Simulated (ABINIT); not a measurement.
# How the form of the self-energy moves the gap of Na2H6Pt (Fm-3m), part 3 of 3

Wanted: the gap of Na2H6Pt (Fm-3m) under several approximations, with cost.

ABINIT 10.8.3.22 (patched build); PBEsol and many-body steps on it, plane waves. Known limits of the many-body steps: not at the basis limit; no spin polarisation; d states lean on the start; no spin-orbit coupling; coarse k mesh.

So far. Step 10 (One-shot Hartree-Fock): Against G0W0 in ABINIT (2×2×2 mesh, 93 bands, screening to 122.5 eV, Godby-Needs plasmon pole), the gap moves by +4.814 eV. Step 12 (G0W0, contour deformation): Against G0W0 in ABINIT (2×2×2 mesh, 93 bands, screening to 122.5 eV, Godby-Needs plasmon pole), the gap moves by −0.103 eV.

## Step 14: G0W0, analytic continuation

This step: G0W0 on PBEsol, plane waves, norm-conserving pseudopotentials.

File run.abi:

```
acell 3*1.0 Angstrom
rprim 
  0.000000000000 3.629315950000 3.629315950000
  3.629315950000 0.000000000000 3.629315950000
  3.629315950000 3.629315950000 0.000000000000
ntypat 3
znucl 11 1 78
natom 9
typat 1 1 2 2 2 2 2 2 3
xred 
  0.750000000000 0.750000000000 0.750000000000
  0.250000000000 0.250000000000 0.250000000000
  0.774464350000 0.774464350000 0.225535650000
  0.225535650000 0.774464350000 0.225535650000
  0.774464350000 0.225535650000 0.225535650000
  0.225535650000 0.225535650000 0.774464350000
  0.774464350000 0.225535650000 0.774464350000
  0.225535650000 0.774464350000 0.774464350000
  0.000000000000 0.000000000000 0.000000000000
pp_dirpath "pseudos"
pseudos "Na.upf, H.upf, Pt.upf"
ecut 38
ngkpt 2 2 2
nshiftk 1
shiftk 0 0 0
kptopt 1
chksymbreak 0
istwfk *1
occopt 1
irdwfk 1
optdriver 4
nband 93
gwcalctyp 1
ecutsigx 38
symsigma 1
nkptgw 3
kptgw 
  0.5000000000 0.0000000000 0.0000000000
  0.5000000000 0.5000000000 0.0000000000
  0.0000000000 0.0000000000 0.0000000000
bdgw 
  20 23
  20 23
  19 24
ecuteps 4.5
irdscr 1
nomegasi 12
omegasimax 25 eV
indata_prefix "in"
outdata_prefix "out"
tmpdata_prefix "tmp"
```

Started as:

```
abinit run.abi > log
```

Numbers of over 12 decimals in the logs are rounded to 6 here.

Log:

```text
.Version 10.8.3.22 of ABINIT. v10.8.2 released Aug 2026.

 Symmetries : space group Fm -3 m (#225); Bravais cF (face-center cubic)
[... echo of the input left out ...]
== DATASET  1 ==================================================================
-   mpi_nproc: 1, omp_nthreads: -1 (-1 if OMP is not activated)

--- !DatasetInfo
iteration_state: {dtset: 1, }
dimensions: {natom: 9, nkpt: 3, mband: 93, nsppol: 1, nspinor: 1, nspden: 1, mpw: 7239, }
cutoff_energies: {ecut:  38.0, pawecutdg:  -1.0, }
[...]
Minimum direct gap =   6.5384 [eV], located at k-point      :   0.5000  0.5000  0.0000
   Fundamental gap    =   5.7022 [eV], Top of valence bands at :   0.5000  0.0000  0.0000
                                       Bottom of conduction at :   0.5000  0.5000  0.0000

== END DATASET(S) ==============================================================
================================================================================

 -outvars: echo values of variables after computation  --------
           etotal      0.0000000000E+00
            nband          93
             nkpt           3
          spgroup         225
 [... the other variables as echoed above ...]

 Calculation completed.
```

Run time: 27 s. Hardware: 1 MPI rank of Arm Neoverse V1, shared host; peak memory 0.44 GiB.

Numbers from this step:

| Item | Value |
| --- | --- |
| G0W0 gap on the points computed | 5.703 eV |
| starting gap on the mesh | 3.477 eV |
| k of the valence top | 0.5, 0, 0 |
| k of the conduction bottom | 0.5, 0.5, 0 |
| least direct G0W0 gap on the computed points | 6.539 eV |

Against G0W0 in ABINIT (2×2×2 mesh, 93 bands, screening to 122.5 eV, Godby-Needs plasmon pole), the gap moves by +0.047 eV.

## Step 15: Side by side

Times are wall times on 1 MPI rank of Arm Neoverse V1, shared host, good to a factor of about two. A run's time includes the screening step that it read.

| run | mesh | bands | screening cutoff (eV) | DFT gap (eV) | gap on the mesh (eV) | direct (eV) | ε∞ used | time |
| --- | --- | --- | --- | --- | --- | --- | --- | --- |
| G0W0, Godby-Needs plasmon pole | 2×2×2 | 93 | 122.5 | 3.477 | 5.656 | 6.503 | 3.91 | 63 s |
| G0W0, Hybertsen-Louie plasmon pole | 2×2×2 | 93 | 122.5 | 3.477 | 6.008 | 6.885 | 3.91 | 62 s |
| G0W0, von der Linden-Horsch plasmon pole | 2×2×2 | 93 | 122.5 | 3.477 | 5.898 | 6.780 | 3.91 | 50 s |
| G0W0, Engel-Farid plasmon pole | 2×2×2 | 93 | 122.5 | 3.477 | 5.736 | 6.585 | 3.91 | 50 s |
| one-shot SEX | 2×2×2 | 93 | 122.5 | 3.477 | 5.621 | 6.750 | 3.91 | 44 s |
| one-shot COHSEX | 2×2×2 | 93 | 122.5 | 3.477 | 6.431 | 7.222 | 3.91 | 44 s |
| one-shot Hartree-Fock | 2×2×2 | - | - | 3.477 | 10.470 | 11.372 | - | 6.3 s |
| G0W0, contour deformation | 2×2×2 | 93 | 122.5 | 3.477 | 5.553 | 6.388 | 3.94 | 62 s |
| G0W0, analytic continuation | 2×2×2 | 93 | 122.5 | 3.477 | 5.703 | 6.539 | 3.91 | 88 s |

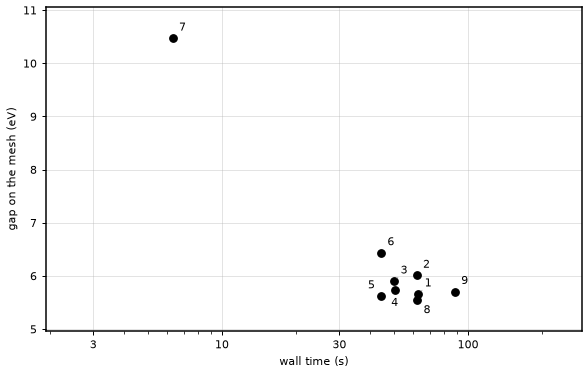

Result against wall time. Points are numbered: 1 G0W0, Godby-Needs plasmon ; 2 G0W0, Hybertsen-Louie plas; 3 G0W0, von der Linden-Horsc; 4 G0W0, Engel-Farid plasmon ; 5 one-shot SEX; 6 one-shot COHSEX; 7 one-shot Hartree-Fock; 8 G0W0, contour deformation; 9 G0W0, analytic continuatio.

## Step 16: What came out

```
G0W0, Godby-Needs plasmon pole           : 5.656 eV
G0W0, Hybertsen-Louie plasmon pole       : 6.008 eV
G0W0, von der Linden-Horsch plasmon pole : 5.898 eV
G0W0, Engel-Farid plasmon pole           : 5.736 eV
one-shot SEX                             : 5.621 eV
one-shot COHSEX                          : 6.431 eV
one-shot Hartree-Fock                    : 10.470 eV
G0W0, contour deformation                : 5.553 eV
G0W0, analytic continuation              : 5.703 eV
known limits                             : not at the basis limit; no spin polarisation; d states lean on the start; no spin-orbit coupling; coarse k mesh
```

What this shows: G0W0, Hybertsen-Louie plasmon pole: +0.352 eV against G0W0, Godby-Needs plasmon pole. G0W0, von der Linden-Horsch plasmon pole: +0.242 eV against G0W0, Godby-Needs plasmon pole. G0W0, Engel-Farid plasmon pole: +0.080 eV against G0W0, Godby-Needs plasmon pole. One-shot SEX: −0.035 eV against G0W0, Godby-Needs plasmon pole. One-shot COHSEX: +0.775 eV against G0W0, Godby-Needs plasmon pole. One-shot Hartree-Fock: +4.814 eV against G0W0, Godby-Needs plasmon pole. G0W0, contour deformation: −0.103 eV against G0W0, Godby-Needs plasmon pole. G0W0, analytic continuation: +0.047 eV against G0W0, Godby-Needs plasmon pole. Bare exchange alone opens the gap to 10.47 eV; against G0W0, correlation takes back 4.81 eV. Static COHSEX lies above G0W0: it lacks the factor Z and overstates the Coulomb hole of the filled states. Bands and cutoff are finite, so the gap is not at the basis limit. The miss can reach some tenths of an eV and take either sign; the mesh is an error of its own. The 2×2×2 mesh is coarse for this cell, which bears on the long-range parts of exchange and screening. The runs have no spin polarisation. For a closed low-spin shell that is the natural state; where a d or f shell is open it is a constraint, and the gap is then not the crystal's own. With d states at the gap, one-shot GW leans hard on its start. The many-body steps are scalar-relativistic: spin-orbit coupling is not in them.

[Paths, hosts, dates, memory and timing lines, banners, echoed tables and standing remarks are left out of the program output.]

[Logs are printed without paths, hosts, clocks, repeated set-up lines and the standing remarks that a program may print on its own settings, such as how far it seeks lower states.]

[Runs of the session that timed out or met a known fault of the program may be left out.]

[Hosts, paths, dates, database ids (printed as entryN), source tags and the programs' standing remarks are cut or masked in the printed files.]

[G0W0 gaps are taken among the corrected bands and points alone; a level outside them can change the order at an edge.]

[Where the unnamed code stands beside ABINIT at settings called matched, ABINIT's density can come from a denser mesh and the files from another edition; pairs whose starting gaps differed by over 0.03 eV were left out, so agreement reads better than it is.]
